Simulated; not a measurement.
## Single-point calculation, with input and output: Ir (charge −0.1)

- system: Ir (P6₃/mmc, 2 atoms in the cell, total charge −0.1)
- method: DFT PBE, scalar-relativistic, plane waves, PAW, no spin polarisation

The structure derives from a Materials Project entry. Figures and captions count atoms from 1; the log counts them from 0 in places.

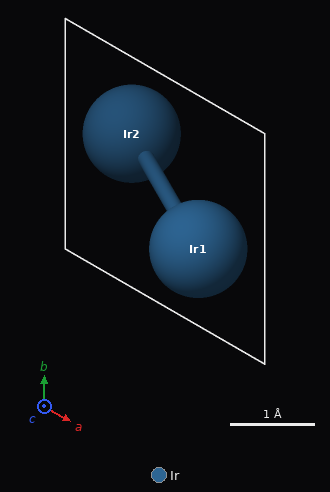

Figure 1. The input geometry (ball-and-stick view of the cell of the calculation, along the c axis; atoms are numbered from 1 in the order of the input). Near neighbours in the crystal (not all of them lie inside the picture): Ir has 12 Ir at 2.74 to 2.75 Å.

## Input file
```yaml
crystal:
  lattice:
    - [2.7513778946, 0.0, 0.0]
    - [-1.3756889473, 2.3827631521, 0.0]
    - [0.0, 0.0, 4.46229]
  atoms:
    - { symbol: Ir, position: [0.66666667, 0.33333333, 0.75] }
    - { symbol: Ir, position: [0.33333333, 0.66666667, 0.25] }
total_charge: -0.1
basis:
  ecutwfc: 420
  fft_grid_basis: typed
kpoints:
  mp_grid: { grid: [15, 15, 8] }
hamiltonian:
  xc: pbe
scf:
  occupations: { method: gaussian, width: 0.05 }
output:
  forces: true
  stress: true
  eigenvalues: true
  bader: true
  write_density: true
  volumetric_format: npy
```

Hardware: 1 thread of Arm Neoverse V2, 24 GiB of memory available, shared host.

Launch command:
```bash
dft run input.yaml --threads 1 --pin off --max-ram 2560MiB --backend cpu --events-out ev --progress --plain --runs-dir out
```

## Log
```
Engine: dft, aarch64-unknown-linux-gnu
Pseudopotentials: kind: paw
Pseudopotential: Ir, paw, valence charge 17, recommended cutoff 420 eV (normal), Ir.paw
Functional definition: PBE
  parameter kappa = 0.804
  parameter beta = 0.06672455060314922
  exchange = pbe_x(kappa = kappa, mu = beta*pi^2/3)
  correlation = pbe_c(beta = beta)
Crystal: 2 atoms, lattice volume = 29.254 Å³
Basis set: ecut = 420 eV, 573 PW (Γ), exchange–correlation on 40×40×60 points (8 copies of the dense FFT grid, shifted against one another)
Bands: 22, of which v1, the nominal top of the filled ones, is band 17 counted from 1 (16 counted from 0)
Symmetry: 24 space group operations
Space group: P63/mmc (ITA 194), of the structure as read, at distance tolerance 3.1e-5 Å
k-points: 135 of 1800
Non-local potential: Ir, projectors of the file, l = 0: 3, l = 1: 2, l = 2: 2, l = 3: 1
PAW form: soft (Blöchl's): semilocal exchange-correlation on the pseudo side does not see the compensation charge
PAW one-centre angular grid: Ir, 590 points (default); XC on 64 Gauss nodes
Initial density: superposition of atomic densities (neutral atoms scaled as one to the charged cell's electrons: chi_scale 0, normalization atom), corrected by the library's trained network
Initial wavefunctions: pseudopotential atomic-orbital guess
Functional: x = pbe(κ = 0.804, μ = 0.2195149727645171), c = pbe(β = 0.06672455060314922)
SCF iter   1: F=—  HF=-23867.987802 eV  |F-HF|=—  |Δ(HF+E_count)|=         —  Δρ=1.33e-2  dr2=3.84e-2  ethr=1.77e-3  ⟨swp⟩=5.1  Hψ=11577  notcnv=0
preconditioner: auto → none  [metal: Δε(μ)=0.007 eV  Ē_g=9.285 eV  σ=0.050 eV  W_gap=0.07  n_scr=8 (ndim 8)  ℏωp=29.2 eV  f_vac=0.000  D(μ)=2.31/eV (n_scr^D=22)  sad-step TF]
SCF iter   2: F=—  HF=-23867.982396 eV  |F-HF|=—  |Δ(HF+E_count)|=   5.41e-3  Δρ=7.13e-3  dr2=1.09e-2  ethr=1.13e-4  ⟨swp⟩=2.3  Hψ=4942  notcnv=0  defer=95
SCF iter   3: F=—  HF=-23867.980949 eV  |F-HF|=—  |Δ(HF+E_count)|=   1.45e-3  Δρ=4.86e-4  dr2=3.01e-5  ethr=3.21e-5  ⟨swp⟩=2.1  Hψ=4719  notcnv=0  defer=95
SCF iter   4: F=—  HF=-23867.981000 eV  |F-HF|=—  |Δ(HF+E_count)|=   5.18e-5  Δρ=4.22e-5  dr2=1.57e-7  ethr=8.82e-8  ⟨swp⟩=2.5  Hψ=5059  notcnv=0  defer=95
iter 5 did not close the SCF: its close was put off for the readings that it lacked (scf_convergence_deferred on its scf_iter line)
SCF iter   5: F=-23867.981000 eV  HF=-23867.981000 eV  |F-HF|=1.43e-9  |Δ(HF+E_count)|=   4.70e-9  Δρ=8.03e-6  dr2=5.08e-9  ethr=4.62e-10  ⟨swp⟩=2.3  Hψ=4766  notcnv=0  defer=95
SCF iter   6: F=-23867.981000 eV  HF=-23867.981000 eV  |F-HF|=2.84e-10  |Δ(HF+E_count)|=  9.82e-11  Δρ=1.80e-6  dr2=4.70e-10  ethr=1.49e-11  ⟨swp⟩=2.9  Hψ=9775  notcnv=0
SCF 1 converged in 6 iterations: F = -23867.981000 eV  dr2 = 4.70e-10
  greatest PAW one-centre occupation: 1.000 electrons in one spin orbital (limit 2), on the Ir atom at site 1 (counted from 0), in its partial waves of l = 0
SCF converged after 6 iterations
Free energy (F): -23867.981000 eV
Harris-Foulkes:  -23867.981000 eV  (|F-HF|=2.84e-10)
Internal energy: -23867.978092 eV  (E = F + TS)
E sigma→0 (E₀):  -23867.979546 eV
Entropy (-TS):   -0.002909 eV (-1.454 meV/atom)
Fermi energy:    24.935072 eV
--- Per-component energies (eV) ---
  E_band       = -191.838665
  E_kinetic    = 1247.833303
  E_local      = -2206.258094  (includes V_loc(G=0)·N_el)
  E_nonlocal   = 145.835342
  E_hartree    = 843.126923
  E_xc         = -536.769694
  E_vxc        = -601.262479  (∫ρ·V_xc dr)
  E_paw        = -18447.221002  (= ΣΔE_a)
  E_vpaw       = -464.240733  (= ΣTr[D̂ρ^β])
  E_aug_tail   = 0.000111  (compensation charges beyond the density's cutoff)
  E_ewald      = -4914.524980
  E_smearing   = -0.002909  (= −TS)
  E_closure    = -0.000000  (closes the sum)
  E_deformation_potential = -3.171444  (in the stress; not in F)
  Σ components = -23867.981000   (vs F -23867.981000, Δ=0.00e0)
--- Forces (eV/Å), atoms counted from 1 ---
  atom   1  Ir     0.00000000    -0.00000000     0.00000000
  atom   2  Ir     0.00000000     0.00000000     0.00000000
  max |Σ_I F_I| component: 9.25e-18 eV/Å
--- Stress (GPa, compression-positive) ---
       -1.826852       0.000000       0.000000
        0.000000      -1.826852       0.000000
        0.000000       0.000000      -1.181070
  P = ⅓ Tr σ = -1.6116 GPa (-16.116 kbar)
--- Band table (eV; the first three rows and the last of 135) ---
  k-point 0: bands = ["-67.9330", "-67.8746", "-25.1810", "-24.5558", "-24.5558", "-24.4648", "-24.4519", "-24.4519", "13.9569", "17.0137", "21.1259", "21.2247", "21.2247", "21.8537", "21.8537", "22.6232", "22.6232", "24.0904", "25.1665", "25.1665", "31.6674", "38.5671"]
  k-point 1: bands = ["-67.9308", "-67.8768", "-25.1547", "-24.5519", "-24.5519", "-24.4931", "-24.4559", "-24.4559", "14.1280", "17.0195", "21.0467", "21.1496", "21.1496", "21.7661", "21.7661", "22.8304", "22.8304", "23.4630", "25.1610", "25.1610", "32.5527", "38.2208"]
  k-point 2: bands = ["-67.9245", "-67.8832", "-25.0795", "-24.5732", "-24.5406", "-24.5406", "-24.4671", "-24.4671", "14.6194", "16.9846", "20.8471", "21.0390", "21.0390", "21.5506", "21.5506", "22.2112", "23.3169", "23.3169", "25.0912", "25.0912", "34.6017", "37.8436"]
  k-point 134: bands = ["-67.8629", "-67.8629", "-25.0240", "-25.0240", "-24.8708", "-24.8708", "-24.5941", "-24.5941", "18.8322", "18.8322", "19.6503", "19.6503", "20.8944", "20.8944", "22.5985", "22.5985", "25.1971", "25.1971", "31.8193", "31.8193", "32.4083", "32.4083"]
--- Bader charges: 2 sites ---
  site symbol  charge [e]  shift [e]
     0     Ir     -0.0500     0.0000
     1     Ir     -0.0500     0.0000
  estimated error of the sums over rays = 3.1e-5 e
```

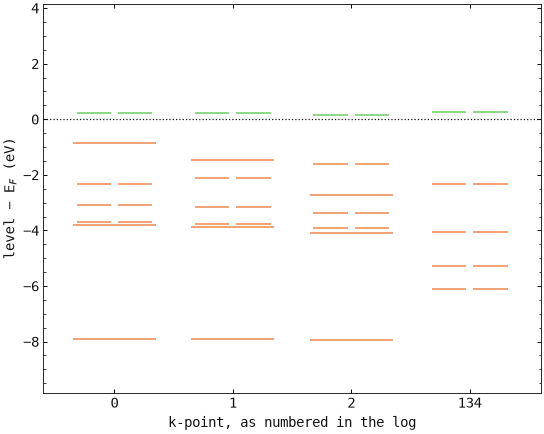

Figure 2. Kohn–Sham levels near the Fermi level (dotted) at the few k-points that the log prints; levels within 0.02 eV of each other stand side by side. The system is metallic on the full mesh.

## Results in brief

- outcome: converged
- space group (tolerance 0.01 Å): P6₃/mmc (194)
- electrons treated: 34.100
- free energy: −23867.9810 eV
- Fermi energy: 24.935 eV
- gap on the k-point mesh: none (metallic)
- pressure: −1.61 GPa
- largest force (length of the vector): under 0.001 eV/Å
- wall time: 14 s
- peak memory: 0.33 GiB

## Remarks

Spin–orbit coupling is left out, which matters for Ir.
